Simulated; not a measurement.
# Direct or indirect: TlCl (Pm-3m)

```cif
data_structure
_symmetry_space_group_name_H-M 'P 1'
_symmetry_Int_Tables_number 1
_cell_length_a 3.8340
_cell_length_b 3.8340
_cell_length_c 3.8340
_cell_angle_alpha 90.000
_cell_angle_beta 90.000
_cell_angle_gamma 90.000
_cell_volume 56.36
loop_
_atom_site_label
_atom_site_type_symbol
_atom_site_fract_x
_atom_site_fract_y
_atom_site_fract_z
_atom_site_occupancy
Tl1 Tl 0.00000 0.00000 0.00000 1
Cl1 Cl 0.50000 0.50000 0.50000 1
```

Method: PBE, independent particles, without spin-orbit coupling, line width 0.15 eV (Gaussian). The band structure gives a fundamental gap of 2.07 eV. The spectrum of vertical transitions near the edge:

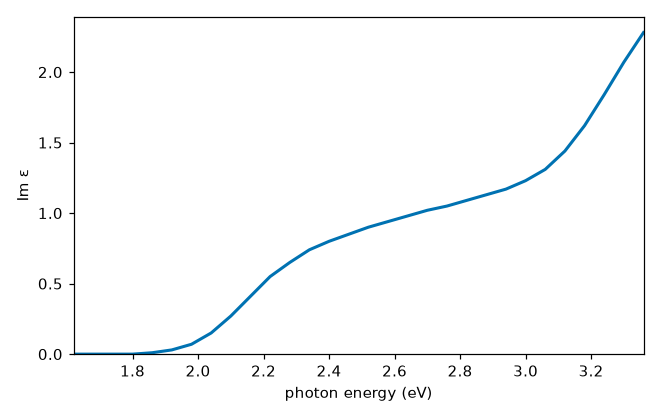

(1) Is the gap direct or indirect, and about where do vertical transitions set in?

Answers

(1) Direct: the band path has its least direct gap at the fundamental one, 2.07 eV, and the curves rise from there. Lines are broadened by 0.15 eV, which spreads the edge.

Wall times of the underlying runs (PBE, TlCl, 2 atoms, k-mesh 6×6×6, cutoff 420 eV), all on 4 threads of Intel Xeon Platinum 8488C (Sapphire Rapids), shared host:

| run | dense mesh | wall time |
| --- | --- | --- |
| SCF and bands | – | 1.7 s |
| SCF and optical response | 8×8×8 | 4.5 s |

[Logs are printed without paths, hosts, clocks, repeated set-up lines and the standing remarks that a program may print on its own settings, such as how far it seeks lower states.]
